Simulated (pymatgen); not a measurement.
# Site occupancy in a powder pattern: Li for Cs in CsBi₂

CsBi₂, cubic, space group Fd3̄m (No. 227), with a = 9.759 Å (computed by DFT). Kinematic patterns for neutrons of 1.909 Å, with 50 % of the Cs atoms replaced at random by Li. Each pattern is scaled to its strongest line.

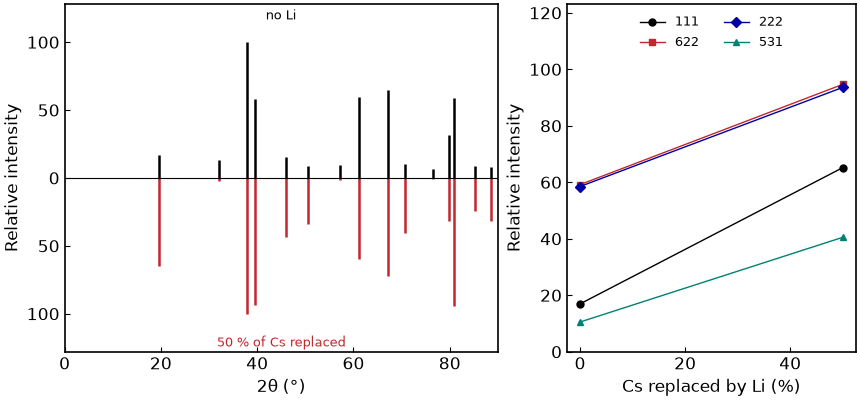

(111) at 19.51° changes most, from 17 % of the strongest line to 65 %. For neutrons Cs has a scattering length of 5.4 fm and Li one of −1.9 fm, so the site's average goes to 1.8 fm. The cell was kept fixed, so the lines stay where they are; in a real solid solution the lattice constants would change too and shift them. Whether CsBi₂ takes this structure at room conditions isn't tested here.

Run times and hardware (pymatgen, neutron powder pattern, CsBi2): 2 runs, 1.5 s each, on 1 thread of Arm Neoverse V1, shared host.
